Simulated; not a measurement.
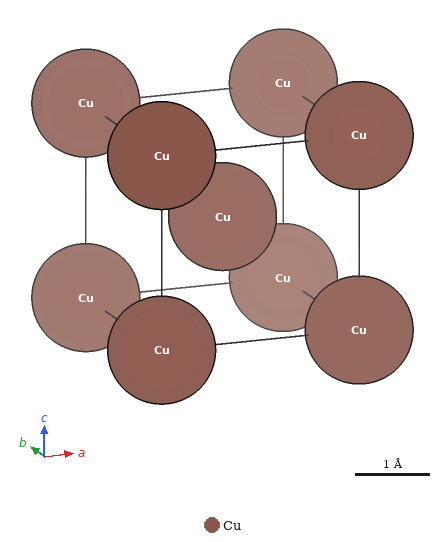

Figure 1. The structure as given in the input (spheres-only view of the cell 2 times as large as that of the calculation, set on its symmetry axes, seen slightly off an axis). An atom can appear more than once, as a periodic image.

**Single-point calculation, with input and output: Cu**

System: Cu (I4/mmm, 1 atom in the cell).
Method: DFT HSE06, scalar-relativistic, plane waves, PAW, no spin polarisation (unnamed code).

The structure derives from a Materials Project entry. It belongs to a series of runs on one base structure; here: functional: HSE06.

## Input
```yaml
crystal:
  lattice:
    - [-1.44279332, 1.44279332, 1.37608145]
    - [1.44279332, -1.44279332, 1.37608145]
    - [1.44279332, 1.44279332, -1.37608145]
  atoms:
    - { symbol: Cu, position: [0.0, 0.0, 0.0] }
basis:
  ecutwfc: 420
kpoints:
  mp_grid: { grid: [10, 10, 10] }
hamiltonian:
  xc: hse06
scf:
  occupations: { method: gaussian, width: 0.1 }
output:
  forces: true
  stress: true
  eigenvalues: true
```

Hardware: 1 thread of Intel Xeon @ 2.50GHz (Skylake/Cascade Lake), 16 GiB of memory available, shared host.

Run as:
```bash
dft run input.yaml --threads 1 --pin off --max-ram 2560MiB --backend cpu --events-out ev --progress --plain --runs-dir out
```

## The program's output
```
Warning: output.stress: scf.convergence.dr2_threshold = 1e-7 eV (the SCF's general default) is looser than the 1e-10 eV advised for a printed stress (1e-10 eV for each atom of the cell: 1). What an SCF threshold leaves in a stress goes as its square root, and in the free energy as the threshold itself, and one threshold admits the most on a small cell: of the crystals measured, under no hybrid functional and no lock of the moments, on runs that ended without the residual-converged pass, on stresses that held no estimate of that error, the worst erred by over 100 MPa in a component at 1e-7 eV an atom and by under 5 at 1e-10. Set scf.convergence.dr2_threshold to 1e-10 eV or tighter. The threshold is an SCF's pass mark: one that does not reach it within its budget of iterations ends unconverged, or closes short of it on a stop that the run arms, and scf.convergence.dr2_threshold's page says what that costs each kind of run
Warning: output.stress: scf.exx.energy_threshold = 1e-6 eV is looser than the 1e-8 eV advised for a stress under a hybrid functional (1e-8 eV for each atom of the cell: 1). Every SCF of the exchange loop can meet its threshold on dr2 while the loop round them stops early: no threshold on dr2 bounds what that leaves in the stress. Set scf.exx.energy_threshold to 1e-8 eV or tighter. The threshold is the loop's pass mark: a loop that does not reach it within its budget of cycles ends unconverged, and scf.exx.energy_threshold's page has the law
Engine: dft, x86_64-unknown-linux-gnu
Pseudopotentials: kind: paw
Pseudopotential: Cu, paw, valence charge 19, recommended cutoff 420 eV (normal), Cu.paw
Functional definition: HSE06
  parameter a = 0.25
  parameter omega = 0.11/bohr
  exchange = pbe_x - a*pbe_x_sr(omega) + a*exact_x_sr(omega)
  correlation = pbe_c
Crystal: 1 atoms, lattice volume = 11.458 Å³
Basis set: ecut = 420 eV, 225 PW (Γ), exchange–correlation on 36×36×36 points (8 copies of the dense FFT grid, shifted against one another)
Bands: 14, of which v1, the nominal top of the filled ones, is band 10 counted from 1 (9 counted from 0)
Symmetry: 16 space group operations
Space group: I4/mmm (ITA 139), of the structure as read, at distance tolerance 2.3e-5 Å
k-points: 102 of 1000
Non-local potential: Cu, projectors of the file, l = 0: 3, l = 1: 2, l = 2: 3, l = 3: 1
PAW form: soft (Blöchl's): semilocal exchange-correlation on the pseudo side does not see the compensation charge
PAW frozen core: Cu, regenerated for the run's functional, and the local potential with it (the file was generated under x = pbe(κ = 0.804, μ = 0.2195149727645171), c = pbe(β = 0.06672455060314922))
PAW one-centre angular grid: Cu, 590 points (default); XC on 64 Gauss nodes
Initial density: superposition of atomic densities (neutral atoms: chi_scale 0, normalization atom), corrected by the library's trained network
Initial wavefunctions: pseudopotential atomic-orbital guess
Functional: x = pbe(κ = 0.804, μ = 0.2195149727645171), c = pbe(β = 0.06672455060314922), warm-up for x = pbe(κ = 0.804, μ = 0.2195149727645171) + 0.25 (exact − pbe) at short range (hse, ω = 0.20786987370883472 Å⁻¹), c = pbe(β = 0.06672455060314922); HSE06 as pw.x's `hse` composes it (authors' and Libxc's form: `xc: wpbeh`)
SCF iter   1: F=—  HF=-6625.107500 eV  |F-HF|=—  |Δ(HF+E_count)|=         —  Δρ=3.35e-3  dr2=6.63e-4  ethr=1.77e-3  ⟨swp⟩=7.3  Hψ=6324  notcnv=0
preconditioner: auto → none  [metal: Δε(μ)=0.031 eV  Ē_g=17.601 eV  σ=0.100 eV  W_gap=0.17  n_scr=0 (ndim 8)  ℏωp=36.4 eV  f_vac=0.000  D(μ)=0.88/eV (n_scr^D=12)]
iter 2 solved again at ethr=2.76e-8 eV; its pass at ethr=3.49e-6 eV (dr2=5.24e-6 eV) is discarded
SCF iter   2: F=—  HF=-6625.107414 eV  |F-HF|=—  |Δ(HF+E_count)|=   8.62e-5  Δρ=5.13e-4  dr2=5.45e-6  ethr=2.76e-8  ⟨swp⟩=3.9  Hψ=6200  notcnv=0  defer=2
SCF iter   3: F=—  HF=-6625.107425 eV  |F-HF|=—  |Δ(HF+E_count)|=   1.16e-5  Δρ=3.11e-4  dr2=3.00e-6  ethr=2.76e-8  ⟨swp⟩=3.0  Hψ=2941  notcnv=0
SCF iter   4: F=—  HF=-6625.107431 eV  |F-HF|=—  |Δ(HF+E_count)|=   5.19e-6  Δρ=8.84e-5  dr2=2.34e-7  ethr=1.58e-8  ⟨swp⟩=2.8  Hψ=2508  notcnv=0
SCF iter   5: F=—  HF=-6625.107431 eV  |F-HF|=—  |Δ(HF+E_count)|=   4.88e-7  Δρ=1.39e-5  dr2=5.37e-9  ethr=1.23e-9  ⟨swp⟩=3.4  Hψ=3003  notcnv=0
SCF iter   6: F=—  HF=-6625.107431 eV  |F-HF|=—  |Δ(HF+E_count)|=   1.04e-8  Δρ=2.73e-6  dr2=1.60e-10  ethr=2.83e-11  ⟨swp⟩=3.1  Hψ=2952  notcnv=0
SCF iter   7: F=-6625.107431 eV  HF=-6625.107431 eV  |F-HF|=5.46e-12  |Δ(HF+E_count)|=  3.15e-10  Δρ=4.86e-7  dr2=7.76e-12  ethr=1.00e-12  ⟨swp⟩=3.8  Hψ=3492  notcnv=0
SCF 1 converged in 7 iterations: F = -6625.107431 eV  dr2 = 7.76e-12
  greatest PAW one-centre occupation: 1.000 electrons in one spin orbital (limit 2), on the Cu atom at site 0 (counted from 0), in its partial waves of l = 0
Initial density: handed on by an earlier stage of this run
Initial wavefunctions: those handed on with the density
Functional: x = pbe(κ = 0.804, μ = 0.2195149727645171) + 0.25 (exact − pbe) at short range (hse, ω = 0.20786987370883472 Å⁻¹), c = pbe(β = 0.06672455060314922); HSE06 as pw.x's `hse` composes it (authors' and Libxc's form: `xc: wpbeh`)
Exchange kernel: α = 0.2500, screened, ω = 0.2079 Å⁻¹, Wigner–Seitz truncation, v(0) = 1046.7843 eV·Å³, q-mesh 10×10×10, nearest image of the exchange supercell L = 24.61 Å, pair-density grid 12×12×12, without the augmentation charges, whose exchange is taken in its separable form by FFT convolution over the k-point mesh (sized by the pseudopotential files, 15×15×15 at the most), smooth part of the exact exchange by density-matrix convolution
Frozen-core exchange: fock
iter 1 solved again at ethr=2.08e-3 eV; its pass at ethr=1.00e-1 eV (dr2=3.94e-1 eV) is discarded
SCF iter   1: F=—  HF=-6624.178222 eV  |F-HF|=—  |Δ(HF+E_count)|=         —  Δρ=7.89e-2  dr2=4.50e-1  ethr=2.08e-3  ⟨swp⟩=2.0  Hψ=5715  notcnv=0
preconditioner: auto → none  [insulator: Δε(μ)=0.155 eV  Ē_g=20.554 eV  σ=0.100 eV  W_gap=0.68  n_scr=0 (ndim 8)  ℏωp=36.4 eV  f_vac=0.000  D(μ)=0.34/eV (n_scr^D=0)]
SCF iter   2: F=—  HF=-6624.181114 eV  |F-HF|=—  |Δ(HF+E_count)|=   2.89e-3  Δρ=6.48e-2  dr2=2.90e-1  ethr=2.08e-3  ⟨swp⟩=3.1  Hψ=3845  notcnv=0
SCF iter   3: F=—  HF=-6624.086648 eV  |F-HF|=—  |Δ(HF+E_count)|=   9.45e-2  Δρ=1.27e-2  dr2=1.55e-2  ethr=1.31e-3  ⟨swp⟩=3.0  Hψ=3369  notcnv=0
SCF iter   4: F=—  HF=-6624.084538 eV  |F-HF|=—  |Δ(HF+E_count)|=   2.11e-3  Δρ=1.32e-3  dr2=2.81e-3  ethr=6.15e-5  ⟨swp⟩=2.0  Hψ=2430  notcnv=0
SCF iter   5: F=—  HF=-6624.098060 eV  |F-HF|=—  |Δ(HF+E_count)|=   1.35e-2  Δρ=7.65e-3  dr2=4.11e-3  ethr=6.62e-7  ⟨swp⟩=3.5  Hψ=3651  notcnv=0
SCF iter   6: F=—  HF=-6624.097189 eV  |F-HF|=—  |Δ(HF+E_count)|=   8.72e-4  Δρ=8.51e-4  dr2=1.26e-4  ethr=6.62e-7  ⟨swp⟩=4.0  Hψ=3895  notcnv=0
SCF iter   7: F=—  HF=-6624.097464 eV  |F-HF|=—  |Δ(HF+E_count)|=   2.76e-4  Δρ=1.39e-3  dr2=1.41e-4  ethr=2.70e-7  ⟨swp⟩=2.1  Hψ=2426  notcnv=0
SCF iter   8: F=-6624.097434 eV  HF=-6624.097434 eV  |F-HF|=4.76e-7  |Δ(HF+E_count)|=   3.02e-5  Δρ=7.95e-5  dr2=1.18e-6  ethr=2.70e-7  ⟨swp⟩=3.0  Hψ=2887  notcnv=0
SCF 2 stopped early in 8 iterations: F = -6624.097434 eV  dr2 = 1.18e-6
hybrid outer 1: dexx = +1.463e-2 eV, tail = 1.05e-4 eV
Exchange kernel: α = 0.2500, screened, ω = 0.2079 Å⁻¹, Wigner–Seitz truncation, v(0) = 1046.7843 eV·Å³, q-mesh 10×10×10, nearest image of the exchange supercell L = 24.61 Å, pair-density grid 12×12×12, without the augmentation charges, whose exchange is taken in its separable form by FFT convolution over the k-point mesh (sized by the pseudopotential files, 15×15×15 at the most), smooth part of the exact exchange by density-matrix convolution
Frozen-core exchange: fock
SCF iter   1: F=—  HF=-6624.097891 eV  |F-HF|=—  |Δ(HF+E_count)|=         —  Δρ=8.21e-5  dr2=6.16e-7  ethr=2.75e-6  ⟨swp⟩=3.2  Hψ=3293  notcnv=0
preconditioner: auto → none  [metal: Δε(μ)=0.092 eV  Ē_g=20.131 eV  σ=0.100 eV  W_gap=0.41  n_scr=0 (ndim 8)  ℏωp=36.4 eV  f_vac=0.000  D(μ)=0.52/eV (n_scr^D=0)]
SCF iter   2: F=—  HF=-6624.097892 eV  |F-HF|=—  |Δ(HF+E_count)|=   1.32e-6  Δρ=3.04e-5  dr2=2.12e-8  ethr=2.66e-9  ⟨swp⟩=4.0  Hψ=4175  notcnv=0
SCF iter   3: F=-6624.097892 eV  HF=-6624.097892 eV  |F-HF|=3.00e-9  |Δ(HF+E_count)|=   6.51e-9  Δρ=1.62e-5  dr2=5.78e-9  ethr=1.05e-10  ⟨swp⟩=2.5  Hψ=2715  notcnv=0  defer=15
SCF 3 converged in 3 iterations: F = -6624.097892 eV  dr2 = 5.78e-9
  Residual-converged pass: ⟨swp⟩=3.0  Hψ=3232  notcnv=0  max |occ|·‖R‖ = 2.4e-6 eV (tolerance 2.4e-6 eV)  dr2=5.79e-9  dr2_onsite=1.80e-9  max |Δocc| = 2.1e-11
```

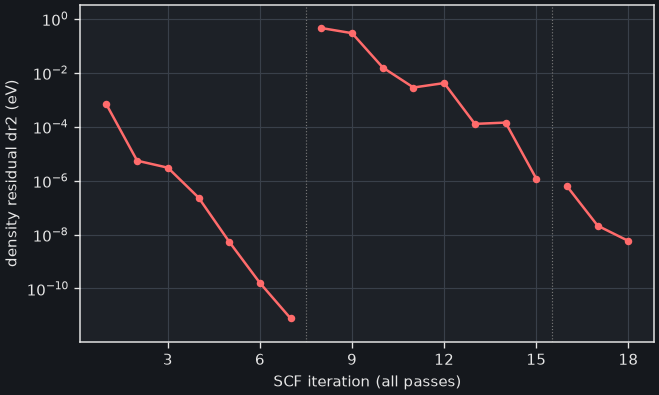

Figure 2. Convergence of the self-consistent field: density residual dr2 against the SCF iteration. The run starts with a semilocal functional; after that each stretch between dotted lines is one SCF of the hybrid functional between two exact rebuilds of the exchange operator by the outer loop. Early passes are stopped at a loose threshold. The passes take 7, 8 and 3 iterations.

```
hybrid outer 2: dexx = +9.674e-7 eV, tail = 7.98e-8 eV, Δε = 1.00e-2 eV (about 4.38e-4 eV left of the loop's levels)
hybrid SCF converged: 2 outer / 11 inner (+7 warm-up), last move |dexx| = 9.67e-7 eV, tail = 7.98e-8 eV
Stability not checked: this state was not tested for a lower state beside it, because the functional holds exact exchange (a hybrid, or Hartree-Fock), whose exchange loop this test does not read (fock_operator; see scf.lower_state_search)
Free energy (F): -6624.097893 eV
Frozen-core exchange: fock
Harris-Foulkes:  -6624.097893 eV  (|F-HF|=3.00e-9)
Internal energy: -6624.095311 eV  (E = F + TS)
E sigma→0 (E₀):  -6624.096602 eV
Entropy (-TS):   -0.002581 eV (-2.581 meV/atom)
Fermi energy:    16.993315 eV
--- Per-component energies (eV) ---
  E_band       = -405.976728
  E_kinetic    = 301.457026
  E_local      = -4019.729231  (includes V_loc(G=0)·N_el)
  E_nonlocal   = 400.964943
  E_hartree    = 1783.829971
  E_xc         = -71.607046
  E_vxc        = -91.549416  (∫ρ·V_xc dr)
  E_exx        = -108.952150  (= α·E_x^exact, valence–valence)
  E_paw        = -1579.899188  (= ΣΔE_a)
  E_vpaw       = -346.877996  (= ΣTr[D̂ρ^β])
  E_aug_tail   = 0.000279  (compensation charges beyond the density's cutoff)
  E_ewald      = -3329.934651
  E_core_change = -0.225266  (= ΣΔE_core)
  E_smearing   = -0.002581  (= −TS)
  E_closure    = 0.000001  (closes the sum)
  Σ components = -6624.097893   (vs F -6624.097893, Δ=0.00e0)
--- Forces (eV/Å), atoms counted from 1 ---
  atom   1  Cu     0.00000000     0.00000000    -0.00000000
  max |Σ_I F_I| component: 1.26e-29 eV/Å
--- Stress (GPa, compression-positive) ---
        8.014834       0.000000       0.000000
        0.000000       8.014834      -0.000000
        0.000000       0.000000       6.002370
  P = ⅓ Tr σ = 7.3440 GPa (73.440 kbar)
--- Band table (eV; the first three rows and the last of 102) ---
  k-point 0: bands = ["-101.4170", "-57.1363", "-57.1318", "-57.1318", "6.5136", "12.3661", "12.5604", "12.5604", "13.4618", "13.6654", "43.2268", "43.2268", "44.4698", "47.4668"]
  k-point 1: bands = ["-101.4151", "-57.1458", "-57.1411", "-57.1318", "6.9410", "12.3767", "12.4914", "12.7268", "13.3904", "13.6620", "39.6043", "42.7878", "43.7830", "45.6847"]
  k-point 2: bands = ["-101.4100", "-57.1824", "-57.1537", "-57.1319", "8.1496", "12.3132", "12.3970", "13.1820", "13.2911", "13.6587", "34.2290", "40.7228", "42.5313", "42.6833"]
  k-point 101: bands = ["-101.3811", "-57.2507", "-57.2507", "-57.2413", "10.7174", "10.7804", "14.3325", "14.3325", "14.4174", "25.8721", "25.8721", "27.8188", "31.6131", "32.3870"]
```

## Summary

| quantity | value |
| --- | --- |
| outcome | converged |
| space group (tolerance 0.01 Å) | I4/mmm (139) |
| electrons treated | 19 |
| free energy | −6624.0979 eV |
| Fermi energy | 16.993 eV |
| gap on the k-point mesh | none (metallic) |
| pressure | 7.34 GPa |
| largest force (length of the vector) | under 0.001 eV/Å |
| wall time | 64 s |
| peak memory | 1.3 GiB |

Warnings of the run: the exchange loop's threshold is looser than advised for the stress; the SCF threshold is looser than advised for the printed stress. The cell is under a pressure of 7.3 GPa at this level, so it is not at its equilibrium volume.
